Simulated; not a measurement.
# Angle-resolved view of bilayer H-MoTe2, part 3 of 5

Wanted: the bands by layer, the work function or ionisation potential, and valence spectra of bilayer H-MoTe2.

What experiments report for this system:
- Band energy, valence band top at K minus valence band top at Gamma, bilayer: 0 eV (ARPES (45 eV synchrotron); exfoliated bilayer, measured at 30-40 K; K and Gamma tops degenerate only within experimental resolution; printed as 0 without uncertainty). “Direct Measurement of the Electronic Structure and band gap nature of atomic-layer-thick 2H-MoTe2”, 2020, arxiv:2001.05894.
- Band energy, P1 minus P2 PL peak separation (P1 tentatively interlayer exciton from upper conduction band CB2 at K; compared with splitting of two lowest conduction bands at K): 33.9 meV (photoluminescence, multi-Voigt fit; exfoliated bilayer on PDMS, no applied strain; 300 K; Tentative interlayer exciton assignment; separation of overlapping fitted exciton peaks, not a direct conduction-band splitting; P1 seen only at room temperature). “Strain Induced Indirect-to-Direct Bandgap Transition, Photoluminescence Enhancement, and Linewidth Reduction in Bilayer MoTe2”, 2022, arxiv:2209.11835.
- Spin–orbit splitting, valence band splitting at K, bilayer (SOC plus interlayer coupling): 225 meV (ARPES (45 eV synchrotron), Gaussian fit of EDC; exfoliated bilayer, measured at 30-40 K; splitting combines spin-orbit and interlayer coupling; measured at a different photon energy from the monolayer). “Direct Measurement of the Electronic Structure and band gap nature of atomic-layer-thick 2H-MoTe2”, 2020, arxiv:2001.05894.

DFT, PBE, plane-wave PAW, default files, scalar-relativistic (the session's first sound run).

So far, gap on the k-mesh (eV): step 2 (the crystal that the slab is cut from) 0.760.

### 4. Layer-resolved bands, DOS and potential (continued)

Peaks of A(k,E) at the labelled points: for each region the eleven nearest the zero at most, each over 6 % of that point's highest, and the highest may be left out; weight and spread sum the levels within three half widths or 0.3 eV, so near peaks share levels. Peaks of the spectral function, the first 40 of 97 rows:

```
point  weight on  E (eV)  A (1/eV)  weight near the peak  rms spread of levels (eV)
    K      total   -3.96     6.913                     2                      0.105
    K      total    -3.5        13                     2                          0
    K      total   -2.92     12.91                     2                          0
    K      total   -1.94     12.49                     2                          0
    K      total   -0.26     6.893                     2                      0.081
    K      total    -0.1     6.862                     2                      0.081
    K      total    1.04     12.84                     3                      0.132
    K      total    1.32     6.762                     3                      0.132
    K      total     1.9     6.398                     1                          0
    K      total     2.4     12.53                     2                          0
    K      total    3.86     12.48                     2                          0
    K        top   -3.96     2.007                 0.647                      0.104
    K        top    -3.5     4.163                  0.64                          0
    K        top   -2.92     4.613                 0.716                          0
    K        top   -1.94      4.17                 0.667                          0
    K        top   -0.26     3.012                 0.891                      0.081
    K        top    -0.1     3.109                 0.891                      0.081
    K        top    1.04     5.847                 1.285                      0.127
    K        top    1.32     2.544                 1.285                      0.127
    K        top     1.9     2.509                 0.391                          0
    K        top     2.4     5.287                 0.844                          0
    K        top    3.86      4.85                 0.777                          0
    K     middle   -3.96     2.894                 0.706                      0.102
    K     middle    -3.5     4.668                 0.719                          0
    K     middle   -2.92     3.676                 0.568                          0
    K     middle   -1.94     4.148                 0.665                          0
    K     middle   -0.26     0.869                 0.218                      0.079
    K     middle    -0.1     0.642                 0.218                      0.079
    K     middle    1.04     1.141                 0.429                      0.137
    K     middle    1.32     1.671                 0.429                      0.137
    K     middle     1.9     1.377                 0.217                          0
    K     middle     2.4     1.953                 0.311                          0
    K     middle    3.86     2.772                 0.444                          0
    Γ      total    -4.9      6.33                     1                          0
    Γ      total   -2.68     6.483                     1                          0
    Γ      total   -1.76      25.3                     4                      0.006
    Γ      total    -1.4      7.27                     1                          0
    Γ      total   -0.98     25.42                     5                      0.042
    Γ      total       0     6.474                     1                          0
    Γ      total    2.94     15.15                     6                      0.122
```

The DOS has structure finer than the step of the table below, so its rows give means over 2 eV, whole bins alone (the curve runs from -14.8 to 3.59 eV). Peaks (eV: height): total -4.8: 7.37, -1.4: 9.42, 1.7: 9.13, 3.2: 7.37; Te 5p -4.8: 5.20, -3.3: 4.40, -1.4: 4.62, 3.2: 4.11; Mo 4d -1.4: 4.35, -0.5: 3.52, 1.6: 6.16, 3.2: 2.69; Te 5s -10.6: 5.52; Mo 5s -12.7: 0.365, -12.4: 0.372, -5.0: 0.274, -3.6: 0.228.

* holds the states left over by the projection beside any projected weight of its own. The DOS by E, zero at the valence-band maximum; means over each step; values in states/eV/cell:

```
E (eV)  total   Te 5p   Mo 4d   Te 5s   Mo 5s  Mo 5p*    Te 4d
   -12   2.09   0.125  0.0853    1.61   0.255  0.0138   1.9e-4
   -10   1.89  0.0536   0.210    1.59  0.0271  0.0106   2.0e-4
    -8      0       0       0       0       0       0        0
    -6  0.946   0.683   0.155  0.0253  0.0722  0.0104   3.5e-4
    -4   4.76    3.11    1.24   0.197   0.137  0.0690  0.00221
    -2   6.01    3.17    2.54   0.139  0.0421   0.114  0.00317
     0   2.48   0.964    1.41  0.0306  0.0222  0.0541   8.4e-4
     2   5.65    2.01    3.21   0.131  0.0697   0.231  0.00219
```

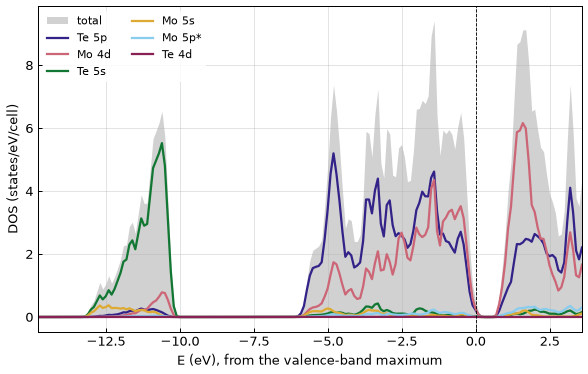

DOS, plotted against E.

This run's widths, added to any smearing of the DOS itself: Gaussian 0.3 eV, Lorentzian 0.05 eV plus 0.03 an eV of depth. Intensity against binding energy, zero at the valence-band maximum; values in % of the maximum within 13 eV:

```
binding energy (eV)  21.2 eV  100 eV  150 eV  1486.7 eV  5950 eV
                  0     12.3    2.86    9.78       12.4     6.27
                  2     76.0    27.0    61.4       78.7     47.6
                  4     37.1    18.2    31.2       41.7     30.4
                  6     4.31    2.50    3.82       5.53     4.58
                  8    0.472    1.36    1.49       1.34     1.50
                 10     2.02    19.2    19.4       14.7     18.9
                 12        -    39.6    38.5       29.8     40.6
                 14        -    1.78    1.77       1.44     1.91
```

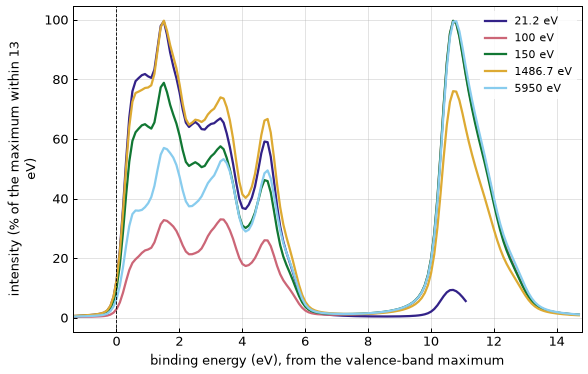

Intensity against binding energy.

Maxima picked by a test of local sharpness, so broad peaks and shoulders can be missing; peaks within 0.45 eV of a curve's cut are left out. Valence peaks, by row:

```
photon energy (eV)  binding energy (eV)  height (% of the maximum within 13 eV)  main shell  its share (%)
              21.2                10.68                                   9.395       Mo 4d             79
              21.2                4.733                                   59.67       Te 5p          64.04
              21.2                3.283                                   66.94       Te 5p          58.31
              21.2                2.483                                   65.69       Mo 4d          57.67
              21.2                1.483                                     100       Mo 4d          57.19
              21.2               0.8831                                   81.84       Mo 4d           66.5
               100                10.73                                     100       Te 5s          97.88
               100                4.733                                   26.21       Te 5p          74.77
               100                3.333                                    33.2       Te 5p          63.89
               100                1.533                                   32.86       Te 5p          68.57
               150                10.73                                     100       Te 5s           92.3
               150                4.733                                   46.54       Te 5p          53.89
               150                3.333                                    57.6       Te 5p          46.54
               150                2.483                                   52.19       Mo 4d          59.09
               150                1.483                                   79.17       Mo 4d          58.79
               150               0.8831                                   65.02       Mo 4d          68.13
              1487                10.73                                   76.42       Te 5s          88.76
              1487                4.783                                   67.22       Te 5p          69.31
              1487                3.333                                   74.22       Te 5p          60.98
              1487                2.533                                   66.56       Te 5p          50.33
              1487                1.483                                     100       Te 5p          50.31
              5950                10.78                                     100       Te 5s          96.42
              5950                4.783                                   49.66       Te 5p          84.94
              5950                3.383                                   53.33       Te 5p          75.59
              5950                1.533                                   57.13       Te 5p          79.11
```

The planar mean, electrostatic potential oscillates, so the rows of the table below give means over windows of 1 Å about each position, cut where the curve ends. Its maxima inside the range that stand out by 2 % of the span (Å: eV): 7.5: 0.112, 11.2: 0.0724, 12.8: 3.23, 14.4: 0.0724, 18.1: 0.112. Its minima: 7.0: -3.56, 9.4: -14.7, 11.8: -3.57, 13.8: -3.57, 16.2: -14.7, 18.6: -3.56.

From the valence-band maximum. The planar mean, electrostatic potential by z; means over each step:

```
z (Å)  planar mean, electrostatic potential (eV)
    0                                       4.66
    1                                       4.66
    2                                       4.66
    3                                       4.66
    4                                       4.66
    5                                       4.59
    6                                       3.43
    7                                      -1.78
    8                                      -3.01
    9                                      -10.6
   10                                      -8.21
   11                                      -1.99
   12                                      -1.14
   13                                       2.26
   14                                      -1.85
   15                                      -3.84
   16                                      -11.9
   17                                      -6.86
   18                                      -1.63
   19                                     -0.165
   20                                       4.27
   21                                       4.64
   22                                       4.66
   23                                       4.66
   24                                       4.66
   25                                       4.66
```

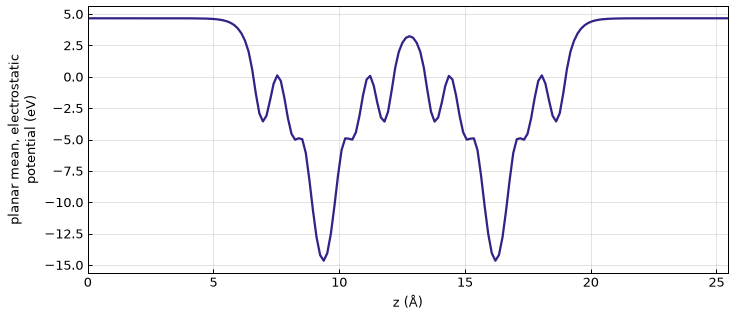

Planar mean, electrostatic potential, plotted against z.

Shapes are the site's partial DOS without matrix elements, which overweights lines from ligand s bands. Intensity, Mo L-beta2 against emission energy less the core level's binding energy, zero at the valence-band maximum; read off at these points:

```
emission energy less the core level's binding energy (eV)  intensity, Mo L-beta2 (% of the unpolarised maximum)
                                                    -14.0                                                  2.19
                                                    -13.0                                                  3.43
                                                    -12.0                                                  6.21
                                                    -11.0                                                  10.2
                                                    -10.0                                                  8.81
                                                     -9.0                                                  6.42
                                                     -8.0                                                  6.97
                                                     -7.0                                                  10.2
                                                     -6.0                                                  19.0
                                                     -5.0                                                  37.2
                                                     -4.0                                                  54.0
                                                     -3.0                                                  75.0
                                                     -2.0                                                  94.8
                                                     -1.4                                                 100.0
                                                     -1.0                                                  96.1
                                                      0.0                                                  56.2
                                                      1.0                                                  22.9
```

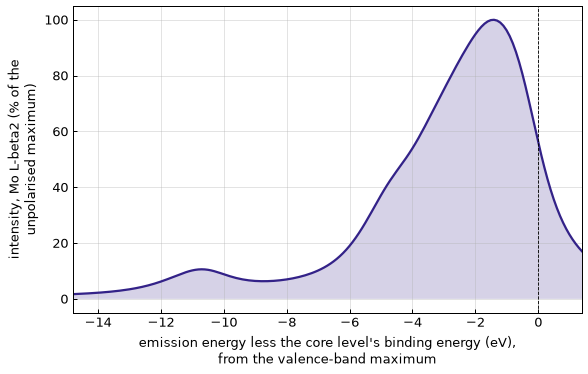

Intensity, Mo L-beta2 against emission energy less the core level's binding energy.

Window up to 3.6 eV. Shell moments, by row:

```
element  shell  occupied states an atom  centre of occupied part (eV)  rms width of occupied part (eV)  centre up to the window's top (eV)  rms width up to the window's top (eV)
     Te     5s                    1.799                         -10.3                            2.617                              -9.672                                   3.75
     Te     5p                    4.024                          -3.1                            1.946                              -1.613                                  2.981
     Mo     5s                   0.5603                        -8.018                             4.24                              -6.642                                  5.242
     Mo    5p*                   0.2642                        -3.158                            2.908                            -0.08564                                  3.403
     Mo     4d                    5.523                        -2.626                            2.382                             -0.7022                                   2.95
```

Recipe: projected DOS times atomic cross section and asymmetry factor (linear light, 30° from the polarisation), occupied states only, Fermi edge at 300 K, a Lorentzian width of 0.05 eV growing by 0.03 eV per eV of binding energy, and a resolution of 0.3 eV. Each atom is damped by exp[−depth/(λ cos θ)], θ = 75° from the normal, λ from the universal curve. Curves are cut 10 eV under the photon energy, above any shell that the free atom's threshold puts out of reach, or at the lower edge of the window: 11.2 eV at 21.2 eV, 14.8 eV at 100 eV, 14.8 eV at 150 eV, 14.8 eV at 1486.7 eV and 14.8 eV at 5950 eV. A star in tables and legends marks shells that hold the states left over by the projection (1.1 % of the filled ones), a stand-in for orbitals that the files don't project on. Matrix elements of the solid and inelastic losses aren't modelled, nor non-dipole terms, which matter above 3 keV.

How the area divides among the shells (%):

```
shell  21.2 eV  100 eV  150 eV  1486.7 eV  5950 eV
Te 5s      0.2    62.3    39.6       26.8     46.7
Te 5p     47.5    29.3    25.2       41.2     45.4
Mo 5s      0.0     1.7     1.2        1.0      1.7
Mo 4d     52.2     5.5    33.9       30.6      6.0
```

Cross sections used, in Mb an electron:

```
shell  21.2 eV  100 eV  150 eV  1486.7 eV  5950 eV
Te 5s    0.034   0.042   0.027     8.4e-4   6.2e-5
Te 5p      1.4   0.020   0.013     6.2e-4   3.1e-5
Mo 5s    0.022   0.014  0.0084     2.2e-4   1.5e-5
Mo 4d      5.0   0.021   0.047     8.4e-4   8.0e-6
```

Regions along c: top from 15.3 to 22.0 Å, middle from 10.3 to 15.3 Å.

States with weight above 0.08 nearest the zero at K of the zone, within the window kept, -5.8 to 3.9 eV (levels that the program groups as degenerate share a row):

```
E (eV)  weight, total  weight, top  weight, middle
 -3.50           2.00         0.64            0.72
 -2.92           2.00         0.72            0.57
 -1.95           2.00         0.67            0.67
 -0.27           1.00         0.44            0.13
 -0.11           1.00         0.46            0.09
  1.03           2.00         0.91            0.17
  1.31           1.00         0.37            0.26
  1.91           1.00         0.39            0.22
  2.39           2.00         0.84            0.31
  3.85           2.00         0.78            0.44
```

States with weight above 0.08 nearest the zero at Γ of the zone, within the window kept, -5.8 to 3.9 eV (levels that the program groups as degenerate share a row):

```
E (eV)  weight, total  weight, top  weight, middle
 -2.69           1.00         0.30            0.39
 -1.77           2.00         0.88            0.24
 -1.76           2.00         0.89            0.22
 -1.41           1.00         0.42            0.17
 -1.00           2.00         0.81            0.37
 -0.97           2.00         0.82            0.36
 -0.89           1.00         0.42            0.15
  0.00           1.00         0.25            0.50
  2.94           2.00         0.41            1.18
  3.06           2.00         0.69            0.62
```

States with weight above 0.08 nearest the zero at M of the zone, within the window kept, -5.8 to 3.9 eV (levels that the program groups as degenerate share a row):

```
E (eV)  weight, total  weight, top  weight, middle
 -2.01           1.00         0.31            0.37
 -1.88           1.00         0.34            0.33
 -0.99           1.00         0.41            0.18
 -0.96           1.00         0.40            0.20
 -0.50           1.00         0.30            0.40
 -0.30           1.00         0.31            0.38
  1.32           1.00         0.47            0.06
  1.35           1.00         0.47            0.07
  1.54           1.00         0.43            0.14
  1.75           1.00         0.45            0.10
```

The largest force component on a free atom is 0.159 eV/Å. The relaxation held a dispersion term that this run leaves out, so the two needn't agree; the term doesn't enter the levels.

Run time: 14 s on 4 threads of Arm Neoverse V1, shared host (SCF, states at listed k-points, fields at the nuclei and DOS, PBE, Te2Mo, 6 atoms, k-mesh 12×12×1, cutoff 420 eV).

[end of part 3 of 5]

[Logs are printed without paths, hosts, clocks, repeated set-up lines and the standing remarks that a program may print on its own settings, such as how far it seeks lower states.]

[Hosts, paths, dates, database ids (printed as entryN), source tags and the programs' standing remarks are cut or masked in the printed files.]

[Maps of the electrostatic potential energy from the program leave out the sawtooth potential of an applied field or a dipole correction, so their vacuum need not be flat; work functions include it.]
